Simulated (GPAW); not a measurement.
# The Y L₃ absorption edge of YCu

YCu, cubic, space group Pm3̄m (No. 221), with a = 3.458 Å. The absorbing Y atom has eight Cu at 2.99 Å and six Y at 3.46 Å as nearest neighbours. The Y L₃ edge was computed with LDA in GPAW, from dipole transitions into the empty bands. One of the 8 atoms of the repeated cell carries a core hole, and the excited electron sits in the lowest empty state. Each line is drawn as a Gaussian of 1.5 eV full width that widens to 3.5 eV at 25 eV.

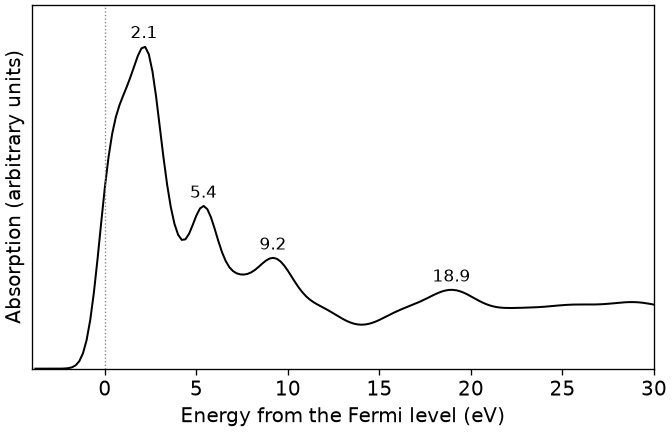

**At what energy does the absorption peak in the range shown?** 2.1 eV above the Fermi level.

**Which states does this edge probe?** From a 2p level the dipole rule allows empty d and s states of the Y atom; the d states dominate as a rule.

**Where does the second highest maximum lie, and how high is it beside the highest?** At 5.4 eV, with 50 % of the height.

Only the L₃ part is shown: the L₂ edge isn't added. Only 6.0 Å part a hole from its images, so a larger cell could change the shape somewhat. The structure is taken as given: this run doesn't tell whether it is the form that the compound takes at room conditions.

Run times and hardware (GPAW, LDA, YCu, cutoff 430 eV), all on 2 MPI ranks of Arm Neoverse V2, shared host:

| run | atoms | k-mesh | spectrum's k-mesh | empty bands | core hole | wall time |
| --- | --- | --- | --- | --- | --- | --- |
| SCF | 2 | 7×7×7 | – | – | – | 5.4 s |
| core-level spectrum | 8 | 5×5×5 | 5×5×5 | 121 | XCH | 98 s |
